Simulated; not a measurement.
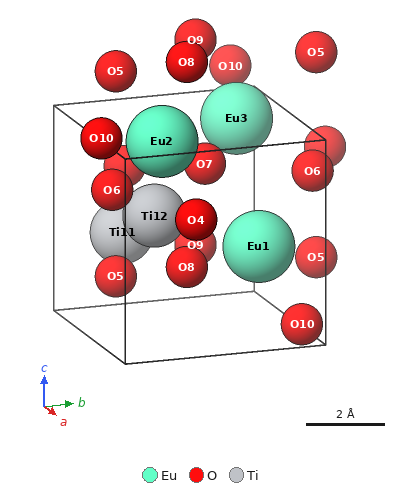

Fig. 1: The structure as given in the input (spheres-only view of the cell of the calculation, seen slightly off an axis; bonded neighbours outside the cell are drawn too; atoms are numbered from 1 in the order of the input). An atom can appear more than once, as a periodic image.

**Molecular dynamics, with input and output: Eu₃Ti₂O₇ (part 1 of 6)**

System: Eu₃Ti₂O₇ (disordered cell, 12 atoms in the cell).
Method: DFT PBE, scalar-relativistic, plane waves, PAW, spin-polarised.

The structure derives from a Materials Project entry. It belongs to a series of runs on one base structure; here: quench, thermostat set-point from 2805 to 300 K. Figures and captions count atoms from 1; the log counts them from 0 in places.

## Output
```
Warning: md: disabling space-group detection — thermal motion breaks the input geometry's symmetry, so no spatial operation reduces the k-mesh or symmetrises the density; time reversal is kept, so that k and −k are solved as one point where they differ and the mesh holds both, and exact exchange and, on two spinor components, a DFT+U term hold to it where the run has them: on two components no moment then forms, and a state that bears one, which a typed moment (crystal.atoms[].spin; refused beside efield: under a hybrid functional) reaches, can lie lower, under hf by electronvolts; crystal.symmetry.detect: false (a key that needs symmetry detection or time reversal refuses this as the deck is read) with time_reversal: false beside it drops time reversal too
Warning: scf.convergence.dr2_threshold = 1e-6 eV is looser than this run's default, which is 1e-7 eV or tighter. The error in the forces grows as the threshold's square root, so leave the key out unless less accurate forces are enough
Warning: output.stress: scf.convergence.dr2_threshold = 1e-6 eV is looser than the 1.2e-9 eV advised for a printed stress (1e-10 eV for each atom of the cell: 12). What an SCF threshold leaves in a stress goes as its square root, and in the free energy as the threshold itself, and one threshold admits the most on a small cell: of the crystals measured, under no hybrid functional and no lock of the moments, on runs that ended without the residual-converged pass, on stresses that held no estimate of that error, the worst erred by over 100 MPa in a component at 1e-7 eV an atom and by under 5 at 1e-10. Set scf.convergence.dr2_threshold to 1.2e-9 eV or tighter. The threshold is an SCF's pass mark: one that does not reach it within its budget of iterations ends unconverged, or closes short of it on a stop that the run arms, and scf.convergence.dr2_threshold's page says what that costs each kind of run
Eu: projections on atomic orbitals take those of the free atom [Kr 4d10] 4f7 5s2 5p6 5d0 6s2, of charge +0.00 (hamiltonian.pseudopotentials.projection_atoms); the dataset's partial waves leave at most 1.0e-3 of an orbital's norm unspanned inside its sphere
Engine: dft, aarch64-unknown-linux-gnu
Pseudopotentials: kind: paw
Pseudopotential: Eu, paw, valence charge 17, recommended cutoff 420 eV (normal), Eu.paw
Pseudopotential: O, paw, valence charge 6, recommended cutoff 420 eV (normal), O.paw
Pseudopotential: Ti, paw, valence charge 12, recommended cutoff 420 eV (normal), Ti.paw
Functional definition: PBE
  parameter kappa = 0.804
  parameter beta = 0.06672455060314922
  exchange = pbe_x(kappa = kappa, mu = beta*pi^2/3)
  correlation = pbe_c(beta = beta)
Crystal: 12 atoms, lattice volume = 167.474 Å³
Basis set: ecut = 420 eV, 3239 PW (Γ), exchange–correlation on 80×80×80 points (8 copies of the dense FFT grid, shifted against one another)
Bands: 84, of which v1, the nominal top of the filled ones, is band 59 counted from 1 (58 counted from 0)
Symmetry: 1 space group operations
k-points: 1
Non-local potential: Eu, projectors of the file, l = 0: 3, l = 1: 2, l = 2: 2, l = 3: 3
Non-local potential: O, projectors of the file, l = 0: 2, l = 1: 2, l = 2: 1
Non-local potential: Ti, projectors of the file, l = 0: 3, l = 1: 2, l = 2: 3, l = 3: 1
PAW form: soft (Blöchl's): semilocal exchange-correlation on the pseudo side does not see the compensation charge
PAW one-centre angular grid: Eu, 590 points (default); XC on 64 Gauss nodes
PAW one-centre angular grid: O, 110 points (default); XC on 64 Gauss nodes
PAW one-centre angular grid: Ti, 590 points (default); XC on 64 Gauss nodes
Initial density: superposition of atomic densities (chi_scale 0.1, normalization cell, long waves kept (reshape's long-wave potential 0.22 eV rms))
Starting moments: Σ|m| = 21.899 μB on 5 of 12 sites
Initial wavefunctions: pseudopotential atomic-orbital guess
Functional: x = pbe(κ = 0.804, μ = 0.2195149727645171), c = pbe(β = 0.06672455060314922)
SCF iter   1: F=—  HF=-35324.084447 eV  |F-HF|=—  |Δ(HF+E_count)|=         —  Δρ=5.40e-1 (↑5.40e-1 ↓3.16e-1)  dr2=1.75e3  dr2_m=4.74e1  M=3.926 μB ∫|m|=4.861 μB  β_m=0.30  ethr=3.10e-3  ⟨swp⟩=6.5  Hψ=625  notcnv=0
preconditioner: auto → Kerker (q_TF=auto, 2.570 Å⁻¹)  [metal: Δε(μ)=0.018 eV  Ē_g=12.236 eV  σ=0.100 eV  W_gap=0.10  n_scr=56 (ndim 8)  ℏωp=28.0 eV  f_vac=0.000  D(μ)=28.19/eV (n_scr^D=460)]
spin=Collinear: Kerker preconditioning applied to the charge; magnetization (m = ρ↑ − ρ↓) channel mixes plain (no charge-response kernel on spin).
SCF iter   2: F=—  HF=-35569.850257 eV  |F-HF|=—  |Δ(HF+E_count)|=    2.46e2  Δρ=8.00e-1 (↑4.93e-1 ↓8.00e-1)  dr2=2.75e3  dr2_m=4.92e1  M=1.017 μB ∫|m|=1.377 μB  β_m=0.30  ethr=3.10e-3  ⟨swp⟩=7.5  Hψ=549  notcnv=0  defer=19
preconditioner: auto → Resta (q_TF=auto, 2.570 Å⁻¹)  ε∞=4.0  [insulator: Δε(μ)=0.224 eV  Ē_g=17.074 eV  σ=0.100 eV  W_gap=0.89  n_scr=56 (ndim 8)  ℏωp=29.7 eV  f_vac=0.000  D(μ)=4.17/eV (n_scr^D=26)  ε∞_Penn≈4.0]
spin=Collinear: Resta preconditioning applied to the charge; magnetization (m = ρ↑ − ρ↓) channel mixes plain (no charge-response kernel on spin).
SCF iter   3: F=—  HF=-35326.411706 eV  |F-HF|=—  |Δ(HF+E_count)|=    2.43e2  Δρ=4.51e-1 (↑4.51e-1 ↓4.23e-1)  dr2=1.15e3  dr2_m=6.79e1  M=7.000 μB ∫|m|=7.379 μB  β_m=0.30  ethr=3.10e-3  ⟨swp⟩=12.5  Hψ=677  notcnv=0  defer=27
SCF iter   4: F=—  HF=-35374.867748 eV  |F-HF|=—  |Δ(HF+E_count)|=    4.85e1  Δρ=4.37e-1 (↑4.25e-1 ↓4.37e-1)  dr2=1.27e3  dr2_m=3.69e1  M=7.000 μB ∫|m|=7.361 μB  β_m=0.30  ethr=3.10e-3  ⟨swp⟩=8.0  Hψ=514  notcnv=0  defer=24
SCF iter   5: F=—  HF=-35281.249118 eV  |F-HF|=—  |Δ(HF+E_count)|=    9.36e1  Δρ=4.03e-1 (↑3.35e-1 ↓4.03e-1)  dr2=7.74e2  dr2_m=6.37e1  M=8.651 μB ∫|m|=8.807 μB  β_m=0.30  ethr=3.10e-3  ⟨swp⟩=5.5  Hψ=438  notcnv=0  defer=21
SCF iter   6: F=—  HF=-35291.797181 eV  |F-HF|=—  |Δ(HF+E_count)|=    1.05e1  Δρ=4.70e-1 (↑4.70e-1 ↓3.44e-1)  dr2=1.07e3  dr2_m=5.68e1  M=7.000 μB ∫|m|=7.143 μB  β_m=0.30  ethr=3.10e-3  ⟨swp⟩=6.5  Hψ=411  notcnv=0  defer=21
SCF iter   7: F=—  HF=-35288.140000 eV  |F-HF|=—  |Δ(HF+E_count)|=    3.66e0  Δρ=4.31e-1 (↑4.31e-1 ↓3.44e-1)  dr2=1.06e3  dr2_m=2.97e1  M=7.000 μB ∫|m|=7.194 μB  β_m=0.30  ethr=3.10e-3  ⟨swp⟩=4.0  Hψ=381  notcnv=0  defer=24
SCF iter   8: F=—  HF=-35311.993032 eV  |F-HF|=—  |Δ(HF+E_count)|=    2.39e1  Δρ=4.51e-1 (↑4.51e-1 ↓4.20e-1)  dr2=1.43e3  dr2_m=2.31e1  M=2.161 μB ∫|m|=2.474 μB  β_m=0.30  ethr=3.10e-3  ⟨swp⟩=5.5  Hψ=441  notcnv=0  defer=26
SCF iter   9: F=—  HF=-35282.144376 eV  |F-HF|=—  |Δ(HF+E_count)|=    2.98e1  Δρ=3.62e-1 (↑3.62e-1 ↓3.58e-1)  dr2=9.42e2  dr2_m=2.09e1  M=7.018 μB ∫|m|=7.354 μB  β_m=0.30  ethr=3.10e-3  ⟨swp⟩=5.5  Hψ=451  notcnv=0  defer=18
SCF iter  10: F=—  HF=-35272.942705 eV  |F-HF|=—  |Δ(HF+E_count)|=    9.20e0  Δρ=2.81e-1 (↑2.61e-1 ↓2.81e-1)  dr2=2.73e2  dr2_m=6.05e1  M=13.014 μB ∫|m|=13.357 μB  β_m=0.30  ethr=3.10e-3  ⟨swp⟩=4.0  Hψ=280  notcnv=0  defer=19
SCF iter  11: F=—  HF=-35273.018634 eV  |F-HF|=—  |Δ(HF+E_count)|=   7.59e-2  Δρ=2.77e-1 (↑2.77e-1 ↓2.28e-1)  dr2=1.22e1  dr2_m=9.66e1  M=19.186 μB ∫|m|=19.204 μB  β_m=1.00  ethr=3.10e-3  ⟨swp⟩=6.0  Hψ=382  notcnv=0  defer=16
SCF iter  12: F=—  HF=-35260.639712 eV  |F-HF|=—  |Δ(HF+E_count)|=    1.24e1  Δρ=1.15e-1 (↑1.15e-1 ↓6.36e-2)  dr2=1.04e1  dr2_m=1.14e1  M=21.000 μB ∫|m|=21.170 μB  β_m=0.30  ethr=3.10e-3  ⟨swp⟩=4.5  Hψ=454  notcnv=0  defer=16
SCF iter  13: F=—  HF=-35272.897754 eV  |F-HF|=—  |Δ(HF+E_count)|=    1.23e1  Δρ=9.29e-2 (↑9.29e-2 ↓4.13e-2)  dr2=8.86e0  dr2_m=6.36e0  M=21.000 μB ∫|m|=21.190 μB  β_m=1.00  ethr=3.10e-3  ⟨swp⟩=3.0  Hψ=358  notcnv=0  defer=23
SCF iter  14: F=—  HF=-35274.234647 eV  |F-HF|=—  |Δ(HF+E_count)|=    1.34e0  Δρ=4.12e-2 (↑4.12e-2 ↓1.07e-2)  dr2=4.38e0  dr2_m=6.35e-1  M=21.000 μB ∫|m|=21.233 μB  β_m=0.30  ethr=3.10e-3  ⟨swp⟩=5.5  Hψ=273  notcnv=0  defer=23
SCF iter  15: F=—  HF=-35279.574999 eV  |F-HF|=—  |Δ(HF+E_count)|=    5.34e0  Δρ=4.58e-2 (↑4.58e-2 ↓1.11e-2)  dr2=5.68e0  dr2_m=6.44e-1  M=21.000 μB ∫|m|=21.267 μB  β_m=1.00  ethr=3.10e-3  ⟨swp⟩=3.0  Hψ=274  notcnv=0  defer=19
SCF iter  16: F=—  HF=-35281.161509 eV  |F-HF|=—  |Δ(HF+E_count)|=    1.59e0  Δρ=7.46e-2 (↑7.46e-2 ↓7.63e-3)  dr2=1.17e1  dr2_m=2.13e0  M=20.941 μB ∫|m|=21.174 μB  β_m=0.30  ethr=3.10e-3  ⟨swp⟩=4.5  Hψ=328  notcnv=0  defer=18
SCF iter  17: F=—  HF=-35282.178460 eV  |F-HF|=—  |Δ(HF+E_count)|=    1.02e0  Δρ=4.67e-2 (↑4.67e-2 ↓1.05e-2)  dr2=4.80e0  dr2_m=8.48e-1  M=21.000 μB ∫|m|=21.326 μB  β_m=0.30  ethr=3.10e-3  ⟨swp⟩=4.0  Hψ=331  notcnv=0  defer=18
SCF iter  18: F=—  HF=-35282.027687 eV  |F-HF|=—  |Δ(HF+E_count)|=   1.51e-1  Δρ=7.67e-2 (↑7.67e-2 ↓6.34e-3)  dr2=1.08e1  dr2_m=2.37e0  M=20.919 μB ∫|m|=21.174 μB  β_m=0.30  ethr=3.10e-3  ⟨swp⟩=5.5  Hψ=372  notcnv=0  defer=16
SCF iter  19: F=—  HF=-35284.403682 eV  |F-HF|=—  |Δ(HF+E_count)|=    2.38e0  Δρ=3.40e-1 (↑3.40e-1 ↓3.10e-2)  dr2=2.39e2  dr2_m=4.40e1  M=17.173 μB ∫|m|=17.413 μB  β_m=0.30  ethr=3.10e-3  ⟨swp⟩=5.0  Hψ=362  notcnv=0  defer=15
SCF iter  20: F=—  HF=-35281.765782 eV  |F-HF|=—  |Δ(HF+E_count)|=    2.64e0  Δρ=7.72e-2 (↑7.72e-2 ↓4.21e-2)  dr2=3.05e0  dr2_m=5.36e0  M=21.000 μB ∫|m|=21.326 μB  β_m=0.30  ethr=3.10e-3  ⟨swp⟩=4.0  Hψ=368  notcnv=0  defer=17
SCF iter  21: F=—  HF=-35281.890789 eV  |F-HF|=—  |Δ(HF+E_count)|=   1.25e-1  Δρ=6.02e-2 (↑6.02e-2 ↓2.90e-2)  dr2=2.40e0  dr2_m=2.98e0  M=21.000 μB ∫|m|=21.295 μB  β_m=0.30  ethr=2.61e-3  ⟨swp⟩=2.5  Hψ=212  notcnv=0  defer=17
Mixer restart at iter 21: flushing history
spin-set hold released at iteration 21 (site moments' squared step at or under half its running peak, from the soft ceiling on): the magnetisation degrees of freedom join the quasi-Newton model from the next iteration; the mixer history was flushed
SCF iter  22: F=—  HF=-35282.915972 eV  |F-HF|=—  |Δ(HF+E_count)|=    1.03e0  Δρ=1.86e-1 (↑1.86e-1 ↓3.01e-2)  dr2=8.72e1  dr2_m=1.04e1  M=19.061 μB ∫|m|=19.358 μB  β_m=0.12  ethr=2.05e-3  ⟨swp⟩=4.5  Hψ=333  notcnv=0  defer=18  recentre
SCF iter  23: F=—  HF=-35282.094183 eV  |F-HF|=—  |Δ(HF+E_count)|=   8.22e-1  Δρ=5.85e-2 (↑5.85e-2 ↓2.45e-2)  dr2=2.66e0  dr2_m=2.58e0  M=21.000 μB ∫|m|=21.312 μB  β_m=0.12  ethr=2.05e-3  ⟨swp⟩=4.5  Hψ=449  notcnv=0  defer=19
SCF iter  24: F=—  HF=-35282.232552 eV  |F-HF|=—  |Δ(HF+E_count)|=   1.38e-1  Δρ=7.82e-2 (↑7.82e-2 ↓2.03e-2)  dr2=9.00e0  dr2_m=3.30e0  M=21.000 μB ∫|m|=21.279 μB  β_m=0.02  ethr=2.05e-3  ⟨swp⟩=3.5  Hψ=288  notcnv=0  defer=18
SCF iter  25: F=—  HF=-35282.086353 eV  |F-HF|=—  |Δ(HF+E_count)|=   1.46e-1  Δρ=5.18e-2 (↑5.18e-2 ↓1.91e-2)  dr2=2.51e0  dr2_m=1.86e0  M=21.000 μB ∫|m|=21.332 μB  β_m=0.03  ethr=2.05e-3  ⟨swp⟩=3.0  Hψ=312  notcnv=0  defer=19
SCF iter  26: F=—  HF=-35282.094742 eV  |F-HF|=—  |Δ(HF+E_count)|=   8.39e-3  Δρ=4.41e-2 (↑4.41e-2 ↓1.20e-2)  dr2=2.43e0  dr2_m=1.14e0  M=21.000 μB ∫|m|=21.348 μB  β_m=0.09  ethr=2.05e-3  ⟨swp⟩=2.0  Hψ=178  notcnv=0  defer=19
SCF iter  27: F=—  HF=-35281.990623 eV  |F-HF|=—  |Δ(HF+E_count)|=   1.04e-1  Δρ=2.78e-2 (↑2.78e-2 ↓2.91e-3)  dr2=1.57e0  dr2_m=3.02e-1  M=21.000 μB ∫|m|=21.375 μB  β_m=0.15  ethr=2.05e-3  ⟨swp⟩=5.5  Hψ=230  notcnv=0  defer=19
SCF iter  28: F=—  HF=-35281.968844 eV  |F-HF|=—  |Δ(HF+E_count)|=   2.18e-2  Δρ=2.51e-2 (↑2.51e-2 ↓2.78e-3)  dr2=1.30e0  dr2_m=2.47e-1  M=21.000 μB ∫|m|=21.376 μB  β_m=0.20  ethr=1.34e-3  ⟨swp⟩=3.5  Hψ=201  notcnv=0  defer=17
SCF iter  29: F=—  HF=-35281.913560 eV  |F-HF|=—  |Δ(HF+E_count)|=   5.53e-2  Δρ=1.89e-2 (↑1.89e-2 ↓2.50e-3)  dr2=7.51e-1  dr2_m=1.41e-1  M=21.000 μB ∫|m|=21.379 μB  β_m=0.18  ethr=1.11e-3  ⟨swp⟩=3.5  Hψ=200  notcnv=0  defer=16
SCF iter  30: F=—  HF=-35281.916018 eV  |F-HF|=—  |Δ(HF+E_count)|=   2.46e-3  Δρ=3.90e-2 (↑3.90e-2 ↓1.32e-3)  dr2=2.86e0  dr2_m=5.88e-1  M=20.996 μB ∫|m|=21.340 μB  β_m=0.16  ethr=6.42e-4  ⟨swp⟩=4.0  Hψ=235  notcnv=0  defer=19  recentre
SCF iter  31: F=—  HF=-35281.868859 eV  |F-HF|=—  |Δ(HF+E_count)|=   4.72e-2  Δρ=8.07e-3 (↑8.07e-3 ↓1.63e-3)  dr2=1.35e-1  dr2_m=2.68e-2  M=21.000 μB ∫|m|=21.379 μB  β_m=0.21  ethr=6.42e-4  ⟨swp⟩=3.5  Hψ=309  notcnv=0  defer=19
SCF iter  32: F=—  HF=-35281.865464 eV  |F-HF|=—  |Δ(HF+E_count)|=   3.39e-3  Δρ=1.78e-3 (↑1.78e-3 ↓1.21e-3)  dr2=5.78e-3  dr2_m=2.24e-3  M=21.000 μB ∫|m|=21.384 μB  β_m=0.25  ethr=1.15e-4  ⟨swp⟩=2.5  Hψ=173  notcnv=0  defer=19
SCF iter  33: F=—  HF=-35281.874563 eV  |F-HF|=—  |Δ(HF+E_count)|=   9.10e-3  Δρ=1.37e-2 (↑1.37e-2 ↓3.42e-4)  dr2=3.61e-1  dr2_m=7.35e-2  M=21.000 μB ∫|m|=21.387 μB  β_m=0.25  ethr=4.94e-6  ⟨swp⟩=3.0  Hψ=279  notcnv=0  defer=19
SCF iter  34: F=—  HF=-35281.873370 eV  |F-HF|=—  |Δ(HF+E_count)|=   1.19e-3  Δρ=1.19e-2 (↑1.19e-2 ↓2.45e-4)  dr2=2.75e-1  dr2_m=5.49e-2  M=21.000 μB ∫|m|=21.393 μB  β_m=0.20  ethr=4.94e-6  ⟨swp⟩=2.0  Hψ=182  notcnv=0  defer=19
SCF iter  35: F=—  HF=-35281.868523 eV  |F-HF|=—  |Δ(HF+E_count)|=   4.85e-3  Δρ=4.23e-3 (↑4.23e-3 ↓1.88e-4)  dr2=3.44e-2  dr2_m=6.76e-3  M=21.000 μB ∫|m|=21.413 μB  β_m=0.21  ethr=4.94e-6  ⟨swp⟩=3.5  Hψ=296  notcnv=0  defer=19
SCF iter  36: F=—  HF=-35281.867434 eV  |F-HF|=—  |Δ(HF+E_count)|=   1.09e-3  Δρ=6.31e-4 (↑6.31e-4 ↓1.71e-4)  dr2=7.22e-4  dr2_m=1.72e-4  M=21.000 μB ∫|m|=21.408 μB  β_m=0.35  ethr=4.94e-6  ⟨swp⟩=2.5  Hψ=176  notcnv=0  defer=19
SCF iter  37: F=—  HF=-35281.867366 eV  |F-HF|=—  |Δ(HF+E_count)|=   6.78e-5  Δρ=2.47e-4 (↑2.47e-4 ↓8.07e-5)  dr2=1.29e-4  dr2_m=2.70e-5  M=21.000 μB ∫|m|=21.412 μB  β_m=0.37  ethr=6.17e-7  ⟨swp⟩=1.0  Hψ=175  notcnv=0  defer=19
SCF iter  38: F=—  HF=-35281.867375 eV  |F-HF|=—  |Δ(HF+E_count)|=   9.04e-6  Δρ=2.08e-4 (↑2.08e-4 ↓3.15e-5)  dr2=7.74e-5  dr2_m=1.77e-5  M=21.000 μB ∫|m|=21.413 μB  β_m=0.38  ethr=1.10e-7  ⟨swp⟩=1.0  Hψ=149  notcnv=0  defer=19
SCF iter  39: F=—  HF=-35281.867382 eV  |F-HF|=—  |Δ(HF+E_count)|=   6.63e-6  Δρ=3.31e-4 (↑3.31e-4 ↓2.09e-5)  dr2=2.13e-4  dr2_m=4.29e-5  M=21.000 μB ∫|m|=21.414 μB  β_m=0.38  ethr=6.62e-8  ⟨swp⟩=1.0  Hψ=149  notcnv=0  defer=19
SCF iter  40: F=—  HF=-35281.867376 eV  |F-HF|=—  |Δ(HF+E_count)|=   5.89e-6  Δρ=4.43e-5 (↑4.43e-5 ↓1.01e-5)  dr2=3.64e-6  dr2_m=8.31e-7  M=21.000 μB ∫|m|=21.415 μB  β_m=0.42  ethr=6.62e-8  ⟨swp⟩=1.0  Hψ=149  notcnv=0  defer=19
SCF iter  41: F=—  HF=-35281.867376 eV  |F-HF|=—  |Δ(HF+E_count)|=   3.06e-7  Δρ=7.63e-5 (↑7.63e-5 ↓5.99e-6)  dr2=1.06e-5  dr2_m=2.35e-6  M=21.000 μB ∫|m|=21.415 μB  β_m=0.42  ethr=3.11e-9  ⟨swp⟩=1.5  Hψ=155  notcnv=0  defer=19
SCF iter  42: F=—  HF=-35281.867376 eV  |F-HF|=—  |Δ(HF+E_count)|=   1.98e-8  Δρ=4.46e-5 (↑4.46e-5 ↓2.89e-6)  dr2=3.67e-6  dr2_m=7.98e-7  M=21.000 μB ∫|m|=21.414 μB  β_m=0.44  ethr=3.11e-9  ⟨swp⟩=1.0  Hψ=149  notcnv=0  defer=19
SCF iter  43: F=-35281.867376 eV  HF=-35281.867376 eV  |F-HF|=1.96e-7  |Δ(HF+E_count)|=   1.25e-7  Δρ=1.09e-5 (↑1.09e-5 ↓1.21e-6)  dr2=2.24e-7  dr2_m=4.51e-8  M=21.000 μB ∫|m|=21.415 μB  ethr=8.55e-10  ⟨swp⟩=16.5  Hψ=931  notcnv=0
SCF 1 converged in 43 iterations: F = -35281.867376 eV  dr2 = 2.24e-7
  greatest PAW one-centre occupation: 1.000 electrons in one spin orbital (limit 2), on the Eu atom at site 1 (counted from 0), in its partial waves of l = 0
md step     0: t =     0.00 fs  T =  2571.3 K (target 2805.0 K)  F+E_penalty+E_count = -35281.86737588 eV  E_kin = 3.988317 eV  P_inst = 24.0142 GPa  (43 SCF iters)
Initial density: handed on by an earlier stage of this run
Starting moments: Σ|m| = 21.899 μB on 5 of 12 sites; this step starts from the density that it was given
Initial wavefunctions: those handed on with the density
iter 1 solved again at ethr=8.72e-5 eV; its pass at ethr=3.10e-3 eV (dr2=1.02e-1 eV) is discarded
```

Cost: the PBE dynamics run behind this (12 atoms in its input) took 4.1 min on 8 threads of Arm Neoverse V1, with a peak memory of 0.45 GiB. The command was `dft run input.yaml --threads 8 --pin off --max-ram 14336MiB --backend cpu --events-out ev --progress --plain --runs-dir out`. The host was shared, and the program was a development build.
